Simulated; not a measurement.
# Na₃BiO₃: crystal structure

Na₃BiO₃ (space group I4̄3m, No. 217), a = 9.613 Å. This is the relaxed structure, by PBEsol.

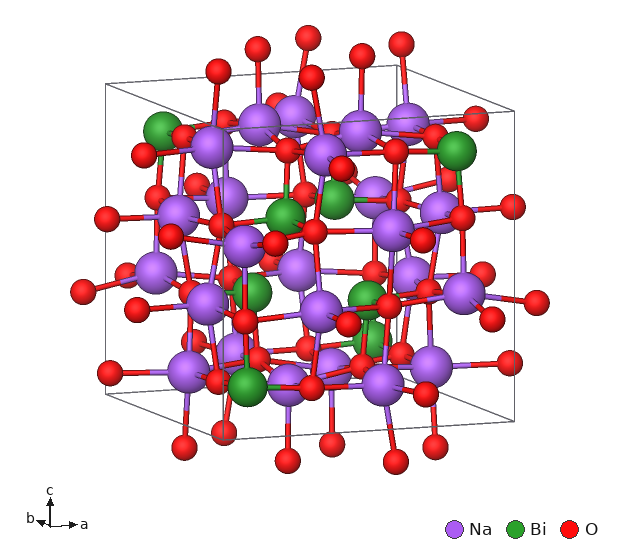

The frame is the conventional cell. Atoms beyond the cell are drawn where they complete the neighbours of those inside.

Around each Na lie five O, at the corners of a square pyramid, 2.34–2.45 Å away. Each Bi has three O neighbours, 2.07 Å away. The NaO₅ square pyramids share edges and corners with one another. Each O is bound to one Bi and five Na. Taken together, the bonds run through the whole crystal in three dimensions.

With 8 formula units in a cell of 888.4 Å³ the density is 4.87 g/cm³. The structure is taken as given: this run doesn't tell whether it is the form that the compound takes at room conditions.

Measured cost: 72 s on 4 threads of Arm Neoverse V2, shared host (cell relaxation, PBEsol, Na3BiO3, 28 atoms, k-mesh 4×4×4, cutoff 420 eV).
